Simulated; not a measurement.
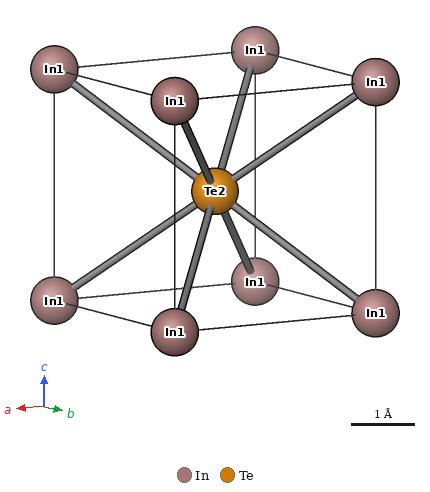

Fig. 1: The input geometry (ball-and-stick view of the cell of the calculation, seen at an oblique angle; atoms are numbered from 1 in the order of the input). An atom can appear more than once, as a periodic image. Near neighbours in the periodic cell (some may lie outside the picture): In has 8 Te at 3.23 Å; Te has 8 In at 3.23 Å.

**Single-point calculation, with input and output: InTe**

System: InTe (Pm-3m, 2 atoms in the cell).
Method: DFT PBEsol + D3(BJ), scalar-relativistic, plane waves, PAW, no spin polarisation.

The structure derives from an entry of the Crystallography Open Database. It belongs to a series of runs on one base structure; here: volume 25.863 Å³/atom. Figures and captions count atoms from 1; the log counts them from 0 in places.

Input file
```yaml
crystal:
  lattice:
    - [3.7259420483, 0.0, 0.0]
    - [0.0, 3.7259420483, 0.0]
    - [0.0, 0.0, 3.7259420483]
  atoms:
    - { symbol: In, position: [0.0, 0.0, 0.0] }
    - { symbol: Te, position: [0.5, 0.5, 0.5] }
basis:
  ecutwfc: 420
  ecutrho_ratio: 4
kpoints:
  mp_grid: { grid: [6, 6, 6] }
hamiltonian:
  xc: pbesol
  dispersion: d3bj
scf:
  occupations: { method: gaussian, width: 0.05 }
output:
  forces: true
  stress: true
  eigenvalues: true
```

Launched with:
```bash
dft run input.yaml --threads 4 --pin off --max-ram 8192MiB --backend cpu --events-out ev --progress --plain --runs-dir out
```

The program's output
```
Engine: dft, aarch64-unknown-linux-gnu
Pseudopotentials: kind: paw
Pseudopotential: In, paw, valence charge 13, recommended cutoff 420 eV (normal), In.paw
Pseudopotential: Te, paw, valence charge 16, recommended cutoff 420 eV (normal), Te.paw
Functional definition: PBEsol
  exchange = pbesol_x
  correlation = pbesol_c
Crystal: 2 atoms, lattice volume = 51.726 Å³
Basis set: ecut = 420 eV, 1021 PW (Γ), exchange–correlation on 50×50×50 points (8 copies of the dense FFT grid, shifted against one another)
Bands: 19, of which v1, the nominal top of the filled ones, is band 15 counted from 1 (14 counted from 0)
Symmetry: 48 space group operations
Space group: Pm-3m (ITA 221), of the structure as read, at distance tolerance 3.7e-5 Å
k-points: 20 of 216
Non-local potential: In, projectors of the file, l = 0: 2, l = 1: 2, l = 2: 2, l = 3: 2
Non-local potential: Te, projectors of the file, l = 0: 2, l = 1: 2, l = 2: 2, l = 3: 2
PAW form: soft (Blöchl's): semilocal exchange-correlation on the pseudo side does not see the compensation charge
PAW frozen core: In, regenerated for the run's functional, and the local potential with it (the file was generated under x = pbe(κ = 0.804, μ = 0.2195149727645171), c = pbe(β = 0.06672455060314922))
PAW frozen core: Te, regenerated for the run's functional, and the local potential with it (the file was generated under x = pbe(κ = 0.804, μ = 0.2195149727645171), c = pbe(β = 0.06672455060314922))
PAW one-centre angular grid: In, 590 points (default); XC on 64 Gauss nodes
PAW one-centre angular grid: Te, 590 points (default); XC on 64 Gauss nodes
Initial density: superposition of atomic densities (neutral atoms: chi_scale 0, normalization atom), corrected by the library's trained network
Initial wavefunctions: pseudopotential atomic-orbital guess
Functional: x = pbesol(κ = 0.804, μ = 0.12345679012345678), c = pbesol(β = 0.046)
SCF iter   1: F=—  HF=-12427.981535 eV  |F-HF|=—  |Δ(HF+E_count)|=         —  Δρ=3.14e-3  dr2=3.52e-3  ethr=1.77e-3  ⟨swp⟩=6.6  Hψ=2014  notcnv=0
preconditioner: auto → Kerker (q_TF=auto, 2.477 Å⁻¹)  [metal: Δε(μ)=0.010 eV  Ē_g=14.389 eV  σ=0.050 eV  W_gap=0.11  n_scr=18 (ndim 8)  ℏωp=22.5 eV  f_vac=0.000  D(μ)=4.13/eV (n_scr^D=56)]
SCF iter   2: F=—  HF=-12427.978719 eV  |F-HF|=—  |Δ(HF+E_count)|=   2.82e-3  Δρ=1.67e-3  dr2=1.02e-3  ethr=1.21e-5  ⟨swp⟩=2.0  Hψ=711  notcnv=0
SCF iter   3: F=—  HF=-12427.978421 eV  |F-HF|=—  |Δ(HF+E_count)|=   2.98e-4  Δρ=3.70e-4  dr2=8.59e-5  ethr=3.53e-6  ⟨swp⟩=2.0  Hψ=668  notcnv=0
SCF iter   4: F=—  HF=-12427.978364 eV  |F-HF|=—  |Δ(HF+E_count)|=   5.66e-5  Δρ=1.65e-4  dr2=1.07e-5  ethr=2.96e-7  ⟨swp⟩=2.0  Hψ=658  notcnv=0
SCF iter   5: F=—  HF=-12427.978379 eV  |F-HF|=—  |Δ(HF+E_count)|=   1.45e-5  Δρ=7.44e-5  dr2=3.20e-6  ethr=3.69e-8  ⟨swp⟩=2.0  Hψ=666  notcnv=0
SCF iter   6: F=-12427.978377 eV  HF=-12427.978377 eV  |F-HF|=7.72e-8  |Δ(HF+E_count)|=   1.94e-6  Δρ=1.53e-5  dr2=8.27e-8  ethr=3.45e-10  ⟨swp⟩=5.5  Hψ=2029  notcnv=0
SCF 1 converged in 6 iterations: F = -12427.978377 eV  dr2 = 8.27e-8
  greatest PAW one-centre occupation: 0.998 electrons in one spin orbital (limit 2), on the Te atom at site 1 (counted from 0), in its partial waves of l = 2
```

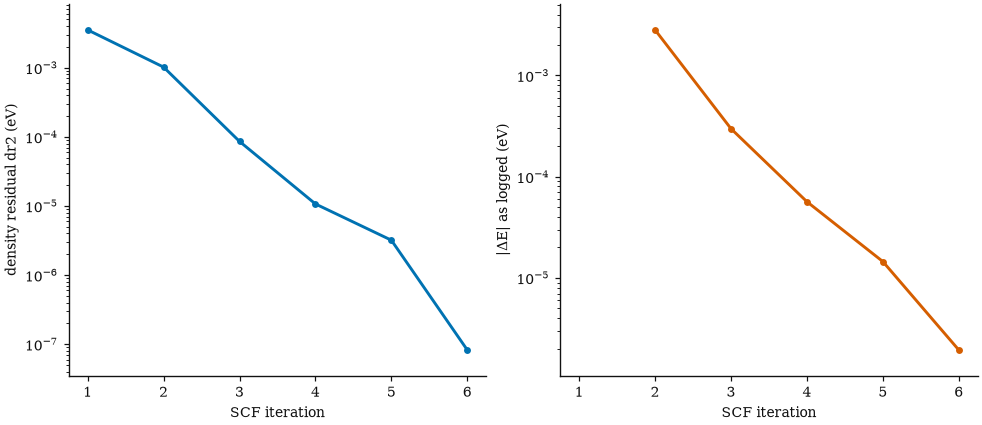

Fig. 2: Convergence of the self-consistent field: density residual dr2 and size of the energy change against the SCF iteration. The residual falls at every step.

```
SCF converged after 6 iterations
Free energy (F): -12427.978377 eV
Harris-Foulkes:  -12427.978377 eV  (|F-HF|=7.72e-8)
Internal energy: -12427.973378 eV  (E = F + TS)
E sigma→0 (E₀):  -12427.975877 eV
Entropy (-TS):   -0.004999 eV (-2.499 meV/atom)
Fermi energy:    11.426553 eV
--- Per-component energies (eV) ---
  E_band       = -227.445977
  E_kinetic    = 424.040462
  E_local      = -2037.926749  (includes V_loc(G=0)·N_el)
  E_nonlocal   = 60.059761
  E_hartree    = 1105.523156
  E_xc         = -338.586136
  E_vxc        = -206.076254  (∫ρ·V_xc dr)
  E_paw        = -8666.033528  (= ΣΔE_a)
  E_vpaw       = -678.579602  (= ΣTr[D̂ρ^β])
  E_aug_tail   = -0.000122  (compensation charges beyond the density's cutoff)
  E_ewald      = -2974.768763
  E_disp       = -0.892177  (pairwise vdW)
  E_core_change = 0.610718  (= ΣΔE_core)
  E_smearing   = -0.004999  (= −TS)
  E_closure    = 0.000000  (closes the sum)
  Σ components = -12427.978377   (vs F -12427.978377, Δ=0.00e0)
--- Forces (eV/Å), atoms counted from 1 ---
  atom   1  In    -0.00000000    -0.00000000    -0.00000000
  atom   2  Te     0.00000000     0.00000000     0.00000000
  max |Σ_I F_I| component: 5.95e-30 eV/Å
--- Stress (GPa, compression-positive) ---
       -0.042769      -0.000000       0.000000
        0.000000      -0.042769       0.000000
        0.000000      -0.000000      -0.042769
  P = ⅓ Tr σ = -0.0428 GPa (-0.428 kbar)
--- Band table (eV; the first three rows and the last of 20) ---
  k-point 0: bands = ["-25.4352", "-25.4352", "-25.4264", "-25.4264", "-25.4264", "-3.1146", "-3.1146", "-2.9772", "-2.9772", "-2.9772", "-1.5813", "8.4215", "9.7858", "9.7858", "9.7858", "15.2890", "15.2890", "19.3514", "19.3514"]
  k-point 1: bands = ["-25.4351", "-25.4326", "-25.4270", "-25.4270", "-25.4263", "-3.1123", "-3.0852", "-2.9918", "-2.9918", "-2.9764", "-1.3468", "6.8066", "10.0704", "10.0704", "10.5992", "15.5081", "16.5680", "18.1977", "18.1977"]
  k-point 2: bands = ["-25.4350", "-25.4282", "-25.4282", "-25.4276", "-25.4262", "-3.1075", "-3.0273", "-3.0208", "-3.0208", "-2.9748", "-0.7458", "4.7630", "10.8000", "10.8000", "11.6529", "15.1552", "16.1288", "16.2288", "16.2288"]
  k-point 19: bands = ["-25.4314", "-25.4314", "-25.4314", "-25.4196", "-25.4196", "-3.1078", "-3.1078", "-3.1078", "-2.9071", "-2.9071", "1.4035", "8.2821", "8.2821", "8.2821", "9.0933", "10.7982", "10.7982", "10.7982", "27.2959"]
```

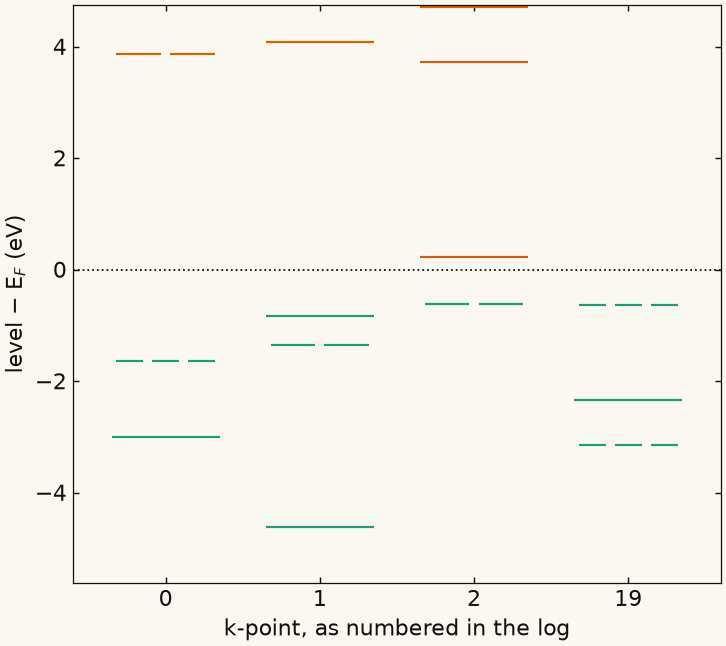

Fig. 3: Kohn–Sham levels near the Fermi level (dotted) at the few k-points that the log prints; levels within 0.02 eV of each other stand side by side. The system is metallic on the full mesh.

Key numbers

| quantity | value |
| --- | --- |
| outcome | converged |
| space group (tolerance 0.01 Å) | Pm-3m (221) |
| electrons treated | 29 |
| free energy | −12427.9784 eV |
| dispersion energy | −0.8922 eV |
| Fermi energy | 11.427 eV |
| gap on the k-point mesh | none (metallic) |
| pressure | −0.04 GPa |
| largest force (length of the vector) | under 0.001 eV/Å |
| hardware | 4 threads of Arm Neoverse V2, 24 GiB of memory available, shared host |
| peak memory | 0.32 GiB |

Cost: the run behind this (2 atoms in its input) took 0.49 s of wall time on 4 threads of Arm Neoverse V2. The machine was shared, and the program was a development build.
